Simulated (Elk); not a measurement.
# Does BaFeO3 carry moments in Elk?, part 3 of 3

Wanted: the moments of BaFeO3 and the energy gained by spin polarisation.

Elk 11.2.3 (patched build); PBE; all-electron APW+lo, Dirac cores, scalar-relativistic bands.

So far. Step 3 (Start 2: no spin polarisation): It lies 1099 meV a seeded atom over the first start. Step 4 (A faulty input): Taking so much of each cycle's output makes the cycles overshoot; a small step or a mixer with history is the cure.

The database entry behind the starting cell differs from later determinations by our own check (an axis about 1.3 % long against later determinations), so it need not match the best structure at ambient conditions.

### Step 6. The lowest state with spin–orbit coupling

Level of this step: PBE; all-electron APW+lo, Dirac cores, scalar-relativistic bands with second-variational spin-orbit coupling (Elk).

Orbital moments arise only with spin–orbit coupling, and measured moments hold them.

The run goes on from the saved lowest state, with the moments along the z axis of the cell.

Contents of elk.in:

```
tasks
  1
  15

xctype
  20

reducebf
  0.6

epsengy
  1e-05

maxscl
  100

rgkmax
  7.0

nempty
  12

swidth
  0.003

lmaxi
  3

spinpol
  .true.

spinorb
  .true.

cmagz
  .true.

sppath
  './'

avec
  7.59669902100 0.00000000000 0.00000000000
  0.00000000000 7.59669902100 0.00000000000
  0.00000000000 0.00000000000 7.59669902100

atoms
  3
  'Ba.in'
  1
  0.0000000000 0.0000000000 0.0000000000   0.000000 0.000000 0.000000
  'Fe.in'
  1
  0.5000000000 0.5000000000 0.5000000000   0.000000 0.000000 -0.000300
  'O.in'
  3
  0.5000000000 0.5000000000 0.0000000000   0.000000 0.000000 0.000000
  0.0000000000 0.5000000000 0.5000000000   0.000000 0.000000 0.000000
  0.5000000000 0.0000000000 0.5000000000   0.000000 0.000000 0.000000

ngridk
  6 6 6
```

Launch:

```sh
$ OMP_NUM_THREADS=4 elk
```

Numbers of over 12 decimals in the logs are rounded to 6 here.

What it wrote:

```text
Warning(chksvso): spin-orbit splittings by the second variation are low [figures from our tests cut]: local-orbitals by j (lorbdm 7 and 8, zora) mend levels alone

--- INFO.OUT ---
┌─────────────────────────┐
│ Elk code version 11.2.3 │
└─────────────────────────┘

All units are atomic (Hartree, Bohr, etc.)

┌──────────────────────────────────────────┐
│ Ground-state run resuming from STATE.OUT │
└──────────────────────────────────────────┘

Lattice vectors :
   7.596699021       0.000000000       0.000000000
   0.000000000       7.596699021       0.000000000
   0.000000000       0.000000000       7.596699021

Species : 1 (Ba)
 parameters loaded from : Ba.in
 name : barium
 nuclear charge    :   -56.00000000
 electronic charge :    56.00000000
 atomic mass :    250331.8071
 muffin-tin radius :    2.800000000
 number of radial points in muffin-tin :   1393
 inner part over the whole radius :   0.9950032293E-02
 number on inner part of muffin-tin    :    996
 approximate nuclear radius :   0.9171481901E-04
 number of mesh points to nuclear radius :    504
 atomic positions (lattice), magnetic fields (Cartesian) :
  1 :   0.00000000  0.00000000  0.00000000    0.00000000  0.00000000  0.00000000

Species : 2 (Fe)
 parameters loaded from : Fe.in
 name : iron
 nuclear charge    :   -26.00000000
 electronic charge :    26.00000000
 atomic mass :    101799.2075
 muffin-tin radius :    2.141914006
 number of radial points in muffin-tin :    993
 inner part over the whole radius :   0.9919286542E-02
 number on inner part of muffin-tin    :    698
 approximate nuclear radius :   0.7160107270E-04
 number of mesh points to nuclear radius :    334
 atomic positions (lattice), magnetic fields (Cartesian) :
  1 :   0.50000000  0.50000000  0.50000000    0.00000000  0.00000000  0.00000000

Species : 3 (O)
 parameters loaded from : O.in
 name : oxygen
 nuclear charge    :   -8.000000000
 electronic charge :    8.000000000
 atomic mass :    29165.12205
 muffin-tin radius :    1.606435505
 number of radial points in muffin-tin :    593
 inner part over the whole radius :   0.9821042156E-02
 number on inner part of muffin-tin    :    406
 approximate nuclear radius :   0.5115538663E-04
 number of mesh points to nuclear radius :    174
 atomic positions (lattice), magnetic fields (Cartesian) :
  1 :   0.50000000  0.50000000  0.00000000    0.00000000  0.00000000  0.00000000
  2 :   0.00000000  0.50000000  0.50000000    0.00000000  0.00000000  0.00000000
  3 :   0.50000000  0.00000000  0.50000000    0.00000000  0.00000000  0.00000000

Total number of atoms per unit cell :    5
Total muffin-tin volume :    185.2095994
 ratio of muffin-tin to unit cell volume :   0.4224630518

Spin treatment :
 spin-polarised
 spin-orbit coupling
 global magnetic field (Cartesian) :    0.000000000       0.000000000       0.000000000
 collinear magnetisation in z-direction

Number of Bravais lattice symmetries :   48
Number of crystal symmetries         :    8
Crystal has inversion symmetry
Real symmetric eigensolver will be used

k-point grid :      6     6     6
k-point offset :    0.000000000       0.000000000       0.000000000
k-point set is reduced with full crystal symmetry group
Total number of k-points :       44

Muffin-tin radius times maximum |G+k| :    7.000000000
 using average radius
Maximum |G+k| for APW functions       :    3.585617181
Maximum (1/2)|G+k|²                   :    6.428325284
Maximum |G| for potential and density :    12.00000000
Constant for pseudocharge density :    8
 order of it for each species :   15  15  15
 order of it for pair densities of each species (exact exchange by exxq0 0: 15) :   15  12   5
Radial integration step length :    1

G-vector grid sizes :     30    30    30
Number of G-vectors :    12893

Maximum angular momentum used for
 APW functions            :    8
 outer part of muffin-tin :    6
 inner part of muffin-tin :    3

Number of empty states         :     60
Total number of valence states :    176
Total number of core states    :     52

Third-order local-orbitals added for an l without core states : T
Total number of local-orbitals :     65

Exchange-correlation functional :     20     0     0
 Perdew-Burke-Ernzerhof, Phys. Rev. Lett. 77, 3865 (1996)
 gradient requirement :    1
 generalised gradient approximation (GGA)

Smearing type :    3
 Fermi-Dirac
Smearing width :   0.3000000000E-02
Effective electronic temperature (K) :    947.3250744

Mixing type :    3
 Broyden mixing, J. Phys. A: Math. Gen. 17, L317 (1984)

Potential read in from STATE.OUT

┌──────────────────────────────┐
│ Self-consistent loop started │
└──────────────────────────────┘

[... earlier loops left out ...]

┌──────────────────┐
│ Loop number : 15 │
└──────────────────┘

Energies :
 Fermi                       :     0.243911
 sum of occupied eigenvalues :     -5853.5773917050
 electron kinetic            :      10203.388627755
 core electron kinetic       :      9748.0598316673
 Coulomb                     :     -19561.554206064
 Coulomb potential           :     -15692.367057300
 nuclear-nuclear             :     -1027.0915150280
 electron-nuclear            :     -21397.065967372
 Hartree                     :      2862.6032763361
 Madelung                    :     -11715.370677414
 xc potential                :     -364.38196954963
 xc effective B-field        :    -0.216993
 external B-field            :      0.000000
 exchange                    :     -274.81529033529
 correlation                 :     -5.077993
 electron entropic           :    -0.10616655555908E-02
 total energy                :     -9638.0599235104
 (external B-field energy excluded from total)

Density of states at Fermi energy :    34.63564719
 (states/Hartree/unit cell)

Estimated indirect band gap :   0.1127212549E-01
 from k-point 4 to k-point 35
Estimated direct band gap   :   0.1545722007E-01
 at k-point 5

Charges :
 core                        :    52.00000000
 valence                     :    54.00000000
 interstitial                :    6.801824388
 muffin-tins (core leakage)
  species : 1 (Ba)
   atom 1                    :    53.75876841     (  0.5073275652E-05)
  species : 2 (Fe)
   atom 1                    :    24.15567970     ( -0.2192832262E-06)
  species : 3 (O)
   atom 1                    :    7.094529423     ( -0.1695639109E-06)
   atom 2                    :    7.094599039     ( -0.1695646308E-06)
   atom 3                    :    7.094599039     ( -0.1695646308E-06)
 total in muffin-tins        :    99.19817561
 total calculated charge     :    105.9995918
 total charge                :    106.0000000
 error                       :   0.4082102470E-03

Moments :
 interstitial                :   0.1571948210
 muffin-tins
  species : 1 (Ba)
   atom 1                    :   0.1637150852E-01
  species : 2 (Fe)
   atom 1                    :    3.159358598
  species : 3 (O)
   atom 1                    :   0.1707878057
   atom 2                    :   0.1713398913
   atom 3                    :   0.1713398913
 total in muffin-tins        :    3.689197695
 total moment                :    3.846392516

┌──────────────────────────────┐
│ Self-consistent loop stopped │
└──────────────────────────────┘

Wrote STATE.OUT
```

Run time: 4.7 min. Hardware: 4 threads of Arm Neoverse V2, shared host; peak memory 0.53 GiB; 18 min of CPU time.

Spin moment in the muffin-tin sphere by atom:

| atom | spin moment in the muffin-tin sphere (μB) |
| --- | --- |
| Ba1 | 0.02 |
| Fe2 | 3.16 |
| O3 | 0.17 |
| O4 | 0.17 |
| O5 | 0.17 |

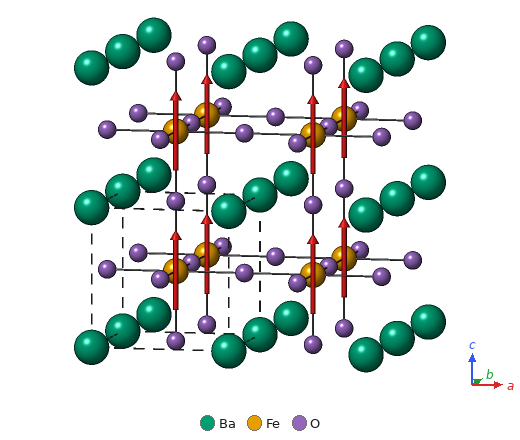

Spin moment in the muffin-tin sphere as arrows, the longest 3.16 μB. Up and down stand for the sign. Arrows give size and sign along the axis of quantisation, drawn up and down the page. 2×2×2 cells are drawn. Some periodic images of atoms are drawn too.

Read from the output:

- density of states at the Fermi level: 1.273 states/eV/cell
- moment between the spheres: 0.1572 μB
- magnetization: 3.846 μB
- final state: ferromagnetic

Orbital moment <L> in the sphere by atom:

| atom | x (μB) | y (μB) | z (μB) | size |
| --- | --- | --- | --- | --- |
| Ba1 | 0.0000 | 0.0000 | 0.0012 | 0.0012 |
| Fe2 | 0.0000 | 0.0000 | 0.0221 | 0.0221 |
| O3 | 0.0000 | 0.0000 | -0.0014 | 0.0014 |
| O4 | 0.0000 | 0.0000 | 0.0044 | 0.0044 |
| O5 | 0.0000 | 0.0000 | 0.0044 | 0.0044 |

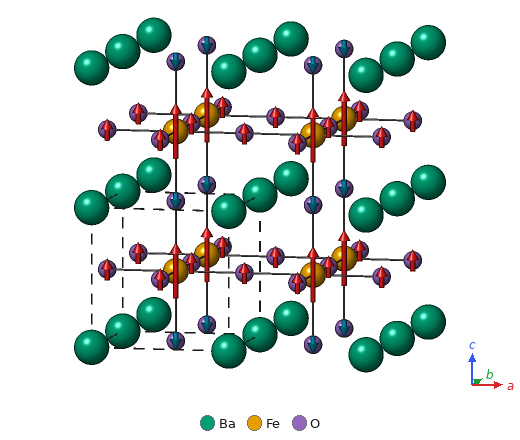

Orbital moment <L> in the sphere as arrows, the longest 0.0221 μB. Each arrow also spans its atom, so small moments look longer than they are. The two directions have two colours. 2×2×2 cells are drawn. Some periodic images of atoms are drawn too.

### Step 7. Outcome

* lower run: with moments
* largest site moment: 3.16 μB
* energy gained by spin polarisation: 1099 meV a seeded atom
* with spin–orbit coupling: largest spin moment and its orbital moment: 3.16 and 0.0221 μB

In words: The crystal holds moments, up to 3.16 μB, and gains 1099 meV a seeded atom by them. The orbital moment is almost quenched. No antiferromagnetic order was tried, so the session says nothing on how the moments order. With a GGA and lmaxo under 10 this build's totals carry angular errors that reach some ten meV an atom in oxides, so smaller differences are in doubt.

[Logs and program files are shortened in this print: banners, set-up blocks, solver, clock and traceback lines can be left out without a mark of their own.]

[Logs are printed without paths, hosts, clocks, repeated set-up lines and the standing remarks that a program may print on its own settings, such as how far it seeks lower states.]

[Hosts, paths, dates, database ids (printed as entryN), source tags and the programs' standing remarks are cut or masked in the printed files.]

[Where a cell is said to come from a database of computed structures, the database is the Materials Project.]
